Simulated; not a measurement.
# NbAgO3 (Pm-3m): a soft mode frozen in, part 2 of 3

Aim: this structure of NbAgO3 (Pm-3m) is to be tested for unstable modes, and one is followed downhill.

DFT PBEsol, scalar-relativistic, plane waves, PAW; PAW set soft_1.

So far, highest frequency on the path or at a solved wavevector (cm⁻¹): step 2 (response at finite wavevector) 924. Also lowest frequency on the path (cm⁻¹): step 2 -179.

## (5) Energy along the mode, all amplitudes (two of the runs are shown above)

An imaginary frequency means negative curvature, so the energy should fall and then rise again as anharmonic terms take over.

This step gave:

```
depth at the lowest point sampled  : 3.166 meV/atom
largest atomic shift at that point : 0.08 Å
```

Table of energy from the parent by largest atomic shift:

```tsv
largest atomic shift (Å)	energy from the parent (meV/atom)
0.0000	0
0.0400	-1.06
0.0800	-3.17
0.1400	-2.37
0.2200	23.2
```

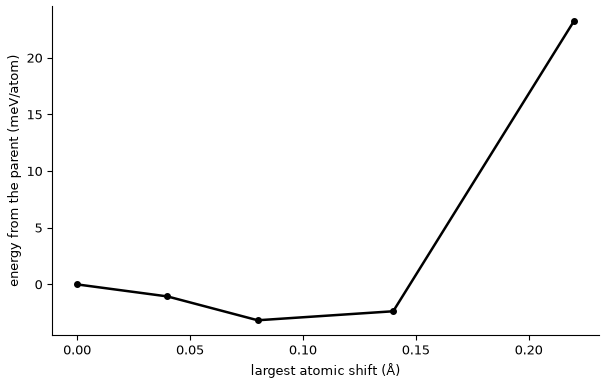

Energy from the parent, plotted against largest atomic shift.

Displacement at unit largest shift by atom:

```tsv
atom	x (Å)	y (Å)	z (Å)	size
Nb1	0.000	-0.310	-0.310	0.438
Ag2	0.000	-0.032	-0.032	0.045
O3	0.000	0.707	0.707	1.000
O4	0.000	0.596	0.707	0.925
O5	0.000	0.707	0.596	0.925
```

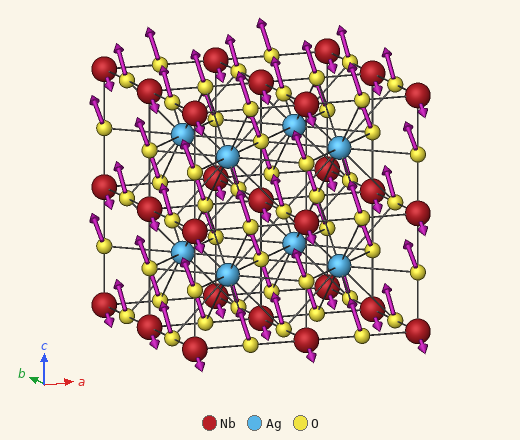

Displacement at unit largest shift as arrows, the longest 1.000 Å. 2×2×2 cells are drawn. Some periodic images of atoms are drawn too.

The lowest of the steps tried is at 0.08 Å, 3.17 meV/atom below the parent; the bottom of the well need not coincide with a step.

## (6) Relaxing from the distorted cell

Starting from the lowest point found, all atoms and the cell are let go, so that strain and other modes of the same symmetry can join in.

The input, input.yaml:

```yaml
crystal:
  lattice:
    - [3.9502618676, 0.0, 0.0]
    - [0.0, 3.9502618676, 0.0]
    - [0.0, 0.0, 3.9502618676]
  atoms:
    - { symbol: Nb, position: [0.0, -0.0062703273, -0.0062703273] }
    - { symbol: Ag, position: [0.5, 0.4993609718, 0.4993609718] }
    - { symbol: O, position: [0.5, 0.0143202006, 0.0143202006] }
    - { symbol: O, position: [0.0, 0.5120799045, 0.0143202006] }
    - { symbol: O, position: [0.0, 0.0143202006, 0.5120799045] }
kpoints:
  mp_grid: { grid: [8, 8, 8] }
hamiltonian:
  xc: pbesol
  pseudopotentials: { kind: paw, paw: { folder: soft_1 }, xc_functional: pbe }
scf:
  occupations: { method: fixed }
output:
  forces: true
  stress: true
  eigenvalues: true
relax:
  adjacent_minimum: "off"
  f_tol: 0.002
  max_steps: 120
  cell: { stress_tol: 0.03 }
```

Started as:

```sh
$ dft run input.yaml --threads 4 --pin off --max-ram 10240MiB --backend cpu --events-out ev --progress --plain --runs-dir out
```

Numbers of over 12 decimals in the logs are rounded to 6 here.

Output:

```text
[...]
Crystal: 5 atoms, lattice volume = 61.642 Å³
Basis set: ecut = 420 eV, 1213 PW (Γ), exchange–correlation on 54×54×54 points (8 copies of the dense FFT grid, shifted against one another)
Bands: 30, of which v1, the nominal top of the filled ones, is band 25 counted from 1 (24 counted from 0)
Symmetry: 4 space group operations
[...]
k-points: 105 of 512 (time reversal used)
[...]
SCF iter   1: F=—  HF=-13702.992078 eV  |F-HF|=—  |Δ(HF+E_count)|=         —  Δρ=8.24e-2  dr2=4.58e0  ethr=3.10e-3  ⟨swp⟩=4.0  Hψ=10076  notcnv=0  defer=175
[...]
SCF iter   9: F=-13701.857456 eV  HF=-13701.857456 eV  |F-HF|=1.06e-8  |Δ(HF+E_count)|=   2.81e-7  Δρ=5.45e-6  dr2=1.70e-8  ethr=2.00e-10  ⟨swp⟩=9.9  Hψ=13672  notcnv=0
SCF 1 converged in 9 iterations: F = -13701.857456 eV  dr2 = 1.70e-8
[...]
relax step   1: F+E_penalty+E_count = -13701.85745643 eV  Δ(F+E_penalty+E_count) = +0.000e0 eV  max|allowed force component| = 8.689e-2 eV/Å  Δτ_max = 0.0000 Å  P = +0.647 GPa  Ω = 61.642 Å³  (9 SCF iters, dr2 threshold 1.00e-7 eV, accepted)
Crystal: 5 atoms, lattice volume = 61.827 Å³
[...]
iter 1 solved again at ethr=1.55e-6 eV; its pass at ethr=3.10e-3 eV (dr2=7.74e-4 eV) is discarded
[...]
SCF iter   6: F=-13701.861055 eV  HF=-13701.861055 eV  |F-HF|=9.36e-9  |Δ(HF+E_count)|=   1.54e-7  Δρ=9.43e-6  dr2=5.02e-8  ethr=1.00e-9  ⟨swp⟩=4.9  Hψ=11702  notcnv=0
SCF 2 converged in 6 iterations: F = -13701.861055 eV  dr2 = 5.02e-8
relax step   2: F+E_penalty+E_count = -13701.86105502 eV  Δ(F+E_penalty+E_count) = -3.599e-3 eV  max|allowed force component| = 1.374e-1 eV/Å  Δτ_max = 0.0114 Å  P = -0.128 GPa  Ω = 61.827 Å³  energy of the carried Pulay correction = -4.531e-4 eV  (6 SCF iters, dr2 threshold 5.00e-7 eV, accepted)
Crystal: 5 atoms, lattice volume = 61.830 Å³
[...]
SCF iter   6: F=-13701.864393 eV  HF=-13701.864393 eV  |F-HF|=1.23e-7  |Δ(HF+E_count)|=   8.38e-9  Δρ=1.89e-5  dr2=2.01e-7  ethr=1.00e-9  ⟨swp⟩=9.7  Hψ=15860  notcnv=0
SCF 3 converged in 6 iterations: F = -13701.864393 eV  dr2 = 2.01e-7
relax step   3: F+E_penalty+E_count = -13701.86439266 eV  Δ(F+E_penalty+E_count) = -3.338e-3 eV  max|allowed force component| = 1.871e-1 eV/Å  Δτ_max = 0.0343 Å  P = -0.119 GPa  Ω = 61.830 Å³  energy of the carried Pulay correction = -4.606e-4 eV  (6 SCF iters, dr2 threshold 5.00e-7 eV, accepted)
[... from here on, the SCF cycles and remarks between the steps are left out ...]
relax step   4: F+E_penalty+E_count = -13701.86727591 eV  Δ(F+E_penalty+E_count) = -2.883e-3 eV  max|allowed force component| = 2.052e-1 eV/Å  Δτ_max = 0.0288 Å  P = -0.321 GPa  Ω = 61.962 Å³  energy of the carried Pulay correction = -7.846e-4 eV  (6 SCF iters, dr2 threshold 5.00e-7 eV, accepted)
relax step   5: F+E_penalty+E_count = -13701.87173637 eV  Δ(F+E_penalty+E_count) = -4.460e-3 eV  max|allowed force component| = 1.059e-1 eV/Å  Δτ_max = 0.0394 Å  P = -0.099 GPa  Ω = 62.119 Å³  energy of the carried Pulay correction = -1.168e-3 eV  (6 SCF iters, dr2 threshold 5.00e-7 eV, accepted)
relax step   6: F+E_penalty+E_count = -13701.87264118 eV  Δ(F+E_penalty+E_count) = -9.048e-4 eV  max|allowed force component| = 1.545e-2 eV/Å  Δτ_max = 0.0261 Å  P = -0.347 GPa  Ω = 62.239 Å³  energy of the carried Pulay correction = -1.459e-3 eV  (6 SCF iters, dr2 threshold 5.00e-7 eV, accepted)
relax step   7: F+E_penalty+E_count = -13701.87316805 eV  Δ(F+E_penalty+E_count) = -5.269e-4 eV  max|allowed force component| = 6.132e-2 eV/Å  Δτ_max = 0.0135 Å  P = +0.528 GPa  Ω = 61.978 Å³  energy of the carried Pulay correction = -8.241e-4 eV  (6 SCF iters, dr2 threshold 5.00e-7 eV, rejected (line search))
relax step   8: F+E_penalty+E_count = -13701.87327137 eV  Δ(F+E_penalty+E_count) = -6.302e-4 eV  max|allowed force component| = 5.210e-3 eV/Å  Δτ_max = 0.0029 Å  P = -0.087 GPa  Ω = 62.131 Å³  energy of the carried Pulay correction = -1.197e-3 eV  (9 SCF iters, accepted)
relax step   9: F+E_penalty+E_count = -13701.87339402 eV  Δ(F+E_penalty+E_count) = -1.226e-4 eV  max|allowed force component| = 2.248e-3 eV/Å  Δτ_max = 0.0015 Å  P = +0.042 GPa  Ω = 62.087 Å³  energy of the carried Pulay correction = -1.089e-3 eV  (4 SCF iters, dr2 threshold 4.08e-8 eV, accepted)
relax step  10: F+E_penalty+E_count = -13701.87336716 eV  Δ(F+E_penalty+E_count) = +2.685e-5 eV  max|allowed force component| = 2.847e-4 eV/Å  Δτ_max = 0.0008 Å  P = -0.001 GPa  Ω = 62.099 Å³  energy of the carried Pulay correction = -1.119e-3 eV  (4 SCF iters, dr2 threshold 9.05e-9 eV, accepted)
relax step  11: F+E_penalty+E_count = -13701.87484910 eV  Δ(F+E_penalty+E_count) = -1.482e-3 eV  max|allowed force component| = 3.767e-4 eV/Å  Δτ_max = 0.0000 Å  P = +0.033 GPa  Ω = 62.099 Å³  stress off target by 6.69e-2 GPa  SCF on the basis re-selected at this cell (its energy is not comparable with the rows above)  (7 SCF iters)
relax step  12: F+E_penalty+E_count = -13701.87481415 eV  Δ(F+E_penalty+E_count) = +3.495e-5 eV  max|allowed force component| = 6.275e-4 eV/Å  Δτ_max = 0.0007 Å  P = -0.012 GPa  Ω = 62.118 Å³  energy of the carried Pulay correction = -4.394e-5 eV  (5 SCF iters, dr2 threshold 1.12e-8 eV, accepted)
[...]
SCF iter   1: F=—  HF=-13701.875133 eV  |F-HF|=—  |Δ(HF+E_count)|=         —  Δρ=9.38e-6  dr2=1.21e-8  ethr=9.33e-8  ⟨swp⟩=3.4  Hψ=19016  notcnv=0  defer=314
eigensolver tolerance schedule: the retry pair's looser diagonalisation over-reported the residual by 3846.82 of it (diagonalisation noise at 0.13 of the residual, at the tolerance the schedule requests for it); recorded, not acted on — ethr = c·dr2/N_el stays at c = 1.0e-1
[...]
SCF iter   2: F=—  HF=-13701.874857 eV  |F-HF|=—  |Δ(HF+E_count)|=   2.76e-4  Δρ=4.10e-6  dr2=3.19e-9  ethr=2.43e-11  ⟨swp⟩=3.5  Hψ=8066  notcnv=0  defer=169
[...]
SCF iter   6: F=-13701.874857 eV  HF=-13701.874857 eV  |F-HF|=0.00e0  |Δ(HF+E_count)|=  1.09e-11  Δρ=1.27e-7  dr2=2.63e-12  ethr=1.00e-12  ⟨swp⟩=10.4  Hψ=15402  notcnv=0
SCF 13 converged in 6 iterations: F = -13701.874857 eV  dr2 = 2.63e-12
relax step  13: F+E_penalty+E_count = -13701.87485697 eV  Δ(F+E_penalty+E_count) = -4.282e-5 eV  max|allowed force component| = 6.235e-4 eV/Å  Δτ_max = 0.0000 Å  P = -0.011 GPa  Ω = 62.118 Å³  stress off target by 2.58e-2 GPa  SCF on the basis re-selected at this cell (its energy is not comparable with the rows above)  (6 SCF iters)
[...]
SCF converged after 6 iterations
Free energy (F): -13701.874857 eV
[...]
Internal energy: -13701.874857 eV  (E = F + TS)
E sigma→0 (E₀):  -13701.874857 eV
Fermi energy:    10.549439 eV
[...]
--- Forces (eV/Å), atoms counted from 1 ---
  atom   1  Nb     0.00000000    -0.00030575    -0.00030575
  atom   2  Ag     0.00000000    -0.00014779    -0.00014779
  atom   3  O      0.00000000     0.00062348     0.00062348
  atom   4  O      0.00000000     0.00004442    -0.00021436
  atom   5  O      0.00000000    -0.00021436     0.00004442
  max |Σ_I F_I| component: 3.85e-9 eV/Å
--- Stress (GPa, compression-positive) ---
       -0.025778      -0.000000       0.000000
       -0.000000      -0.003468      -0.001645
        0.000000      -0.001645      -0.003468
  P = ⅓ Tr σ = -0.0109 GPa (-0.109 kbar)
--- Band table (eV; the first three rows and the last of 105) ---
  k-point 0: bands = [... 21 lower, 9.2114, 9.3503, 9.4270, 9.5372, 12.2032, 12.4577, 12.9510, 13.1477, ... 1 higher]
  k-point 1: bands = [... 21 lower, 9.2146, 9.5135, 9.5966, 9.7473, 12.5743, 12.6008, 13.1567, 13.3094, ... 1 higher]
  k-point 2: bands = [... 21 lower, 9.1931, 9.8808, 9.9265, 10.0662, 12.7170, 13.4725, 13.7961, 13.8921, ... 1 higher]
  k-point 104: bands = [... 21 lower, 9.2759, 10.1711, 10.2267, 10.3308, 13.6988, 15.7023, 15.8766, 15.9254, ... 1 higher]
--- Relaxed structure (11 steps of the walk, 10 accepted, 2 SCFs on fresh bases) ---
  F+E_penalty+E_count = -13701.87485697 eV   max|allowed force component| = 6.235e-4 eV/Å   (the final SCF, on the basis selected at the relaxed cell)
  cell:  # Å, volume = 62.1180 Å³
    - [3.909839, 0, 0]
    - [0, 3.985926, 0.00225152]
    - [0, 0.00225152, 3.985926]
  atoms:
    - { symbol: Nb, position: [0, -0.015044, -0.015044] }
    - { symbol: Ag, position: [0.5, 0.485665, 0.485665] }
    - { symbol: O, position: [0.5, 0.029866, 0.029866] }
    - { symbol: O, position: [0, 0.515539, 0.017784] }
    - { symbol: O, position: [0, 0.017784, 0.515539] }
```

It took 70 s on 4 threads of Arm Neoverse V2, shared host; peak memory 0.53 GiB.

Relaxation path:

```tsv
step	energy less that of the first step (eV)	largest force component (eV/Å)	pressure (GPa)	volume (Å³)
1	0.0000	0.0869	0.65	61.64
2	-0.0036	0.1374	-0.13	61.83
3	-0.0069	0.1871	-0.12	61.83
4	-0.0098	0.2052	-0.32	61.96
5	-0.0143	0.1059	-0.10	62.12
6	-0.0152	0.0154	-0.35	62.24
7	-0.0157	0.0613	0.53	61.98
8	-0.0158	0.0052	-0.09	62.13
9	-0.0159	0.0022	0.04	62.09
10	-0.0159	0.0003	0.00	62.10
11*	-0.0174	0.0004	0.03	62.10
12	-0.0174	0.0006	-0.01	62.12
13*	-0.0174	0.0006	-0.01	62.12
```

Relaxation steps marked * repeat the geometry before them on a plane-wave basis chosen anew for their cell, so energy and pressure can jump there. Relaxation step 7 was tried and not accepted.

The run keeps the 4 symmetry operations that it works with, so distortions that break them were not tested.

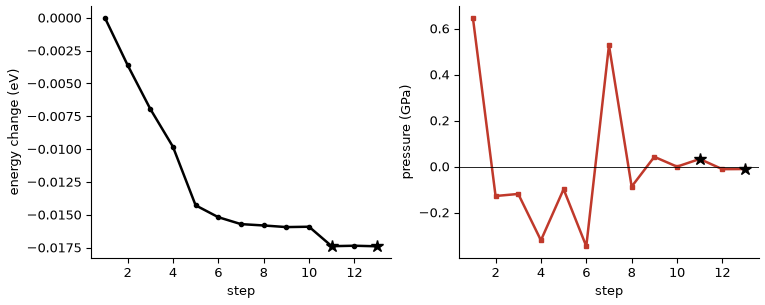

Energy and pressure along the relaxation. Stars mark steps on a basis chosen anew.

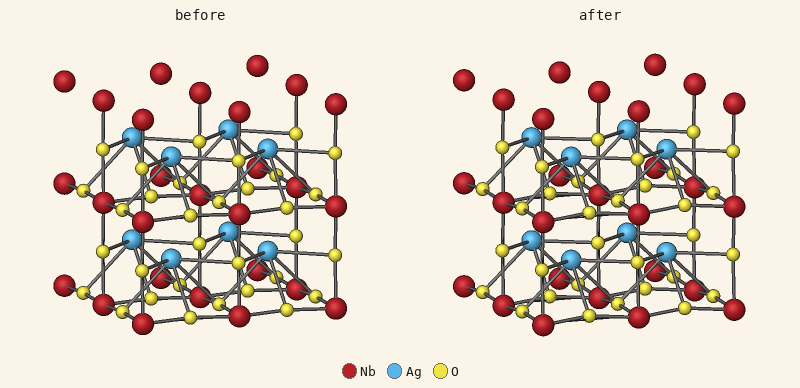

The structure before and after the relaxation, drawn at the same scale. Bonds to atoms that aren't drawn are left out.

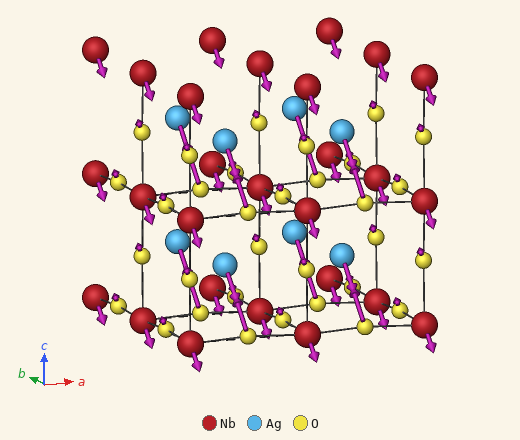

Displacements in the relaxation, exaggerated, measured against the changing cell; the longest in the cell stands for 0.09 Å. Bonds to atoms that aren't drawn are left out. 2×2×2 cells are drawn. Some periodic images of atoms are drawn too.

```tsv
conventional cell, symmetrised	before	after	change
a (Å)	3.950	3.910	-1.0 %
b (Å)	5.587	5.634	+0.8 %
c (Å)	5.587	5.640	+1.0 %
volume (Å³/atom)	12.33	12.42	+0.8 %
```

The atoms that moved most (Å, as changes of fractional coordinates times the final cell):

```tsv
atom	dx	dy	dz	length
O3	0.000	0.062	0.062	0.088
Ag2	0.000	-0.055	-0.055	0.077
Nb1	0.000	-0.035	-0.035	0.049
O4	0.000	0.014	0.014	0.020
O5	0.000	0.014	0.014	0.020
```

This step gave:

| Quantity | Value |
| --- | --- |
| pressure | -0.01090 GPa |
| gap on the k-mesh | 1.654 eV |
| volume per atom | 12.42 Å³ |

The distorted start has space group Amm2; the relaxation ends in Amm2.

## (7) The new phase in its own primitive cell

The relaxed structure is symmetrised, reduced to its primitive cell and relaxed tightly, as its phonons need.

input.yaml, the sections that differ from step 6:

```yaml
crystal:
  lattice:
    - [3.9098385883, 0.0, 0.0]
    - [0.0, 2.8168834169, 2.8200675429]
    - [0.0, -2.8168834169, 2.8200675429]
  atoms:
    - { symbol: Nb, position: [0.0, 0.9849559153, 0.9849559153] }
    - { symbol: Ag, position: [0.5, 0.4856650698, 0.4856650698] }
    - { symbol: O, position: [0.5, 0.0298664234, 0.0298664234] }
    - { symbol: O, position: [0.0, 0.5155392389, 0.0177843028] }
    - { symbol: O, position: [0.0, 0.0177843028, 0.5155392389] }
relax:
  adjacent_minimum: "off"
  f_tol: 0.001
  max_steps: 60
  cell: { stress_tol: 0.01 }
# kpoints, hamiltonian, scf, output: as in step 6
```

Output:

```text
[...]
Crystal: 5 atoms, lattice volume = 62.118 Å³
Basis set: ecut = 420 eV, 1229 PW (Γ), exchange–correlation on 54×54×54 points (8 copies of the dense FFT grid, shifted against one another)
Bands: 30, of which v1, the nominal top of the filled ones, is band 25 counted from 1 (24 counted from 0)
Symmetry: 4 space group operations
[...]
k-points: 105 of 512 (time reversal used)
[...]
cell:  # Å, volume = 62.1138 Å³
    - [3.909608, 0.0, 0.0]
    - [0.0, 2.816909, 2.820019]
    - [0.0, -2.816909, 2.820019]
  atoms:
    - { symbol: Nb, position: [0.0, 0.984949, 0.984949] }
    - { symbol: Ag, position: [0.5, 0.485668, 0.485668] }
    - { symbol: O, position: [0.5, 0.029891, 0.029891] }
    - { symbol: O, position: [0.0, 0.515533, 0.017770] }
    - { symbol: O, position: [0.0, 0.017770, 0.515533] }
[key lines of the parts left out:]
SCF converged after 8 iterations
Free energy (F): -13701.874858 eV
Fermi energy:    10.550536 eV
P = ⅓ Tr σ = 0.0011 GPa (0.011 kbar)
```

It took 17 s on 4 threads; peak memory 0.53 GiB.

Little changed from the start: no atom moved by 0.005 Å and no cell edge by 0.1 %.

This step gave:

- pressure: 0.001084 GPa
- direct gap on mesh: 2.397 eV

The largest force component left is 0.87 meV/Å and the pressure is 0.001 GPa, within the tolerances set. The cell now holds 12.42 Å³/atom.

[end of part 2 of 3]

[Logs are printed without paths, hosts, clocks, repeated set-up lines and the standing remarks that a program may print on its own settings, such as how far it seeks lower states.]

[Hosts, paths, dates, database ids (printed as entryN), source tags and the programs' standing remarks are cut or masked in the printed files.]
